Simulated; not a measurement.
# Band structure of ZnS

ZnS, cubic, space group F4̄3m (No. 216); a = 5.389 Å. The bands below were calculated with the r²SCAN functional and spin–orbit coupling (a plane-wave cutoff of 500 eV and 10 × 10 × 10 k-points). Zero is the top of the valence band.

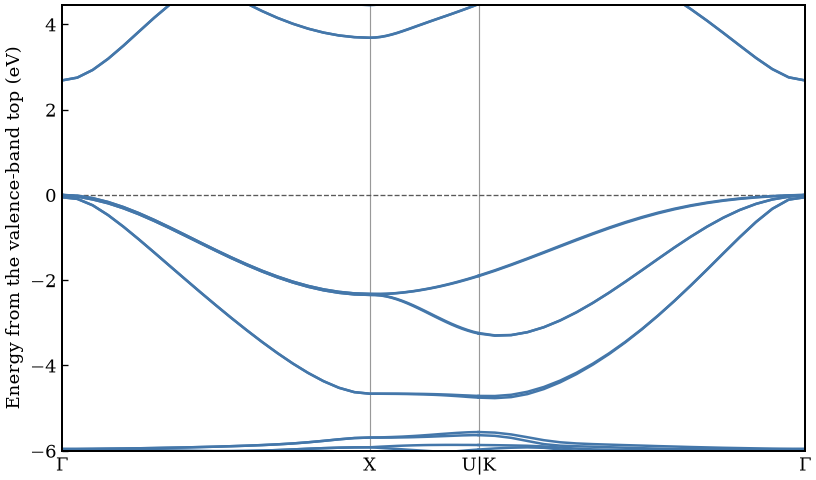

**Where on the path does the valence band peak?** At Γ.

**Where does the lowest empty state lie?** At Γ.

**Is the gap on this path direct, and how large is it?** Direct, 2.69 eV.

Cost of the run (SCF and bands, r2SCAN, spin-orbit, ZnS, 2 atoms, k-mesh 10×10×10, cutoff 500 eV): 5.5 s of wall time on 4 threads of Intel Xeon 6975P-C (Granite Rapids), shared host.
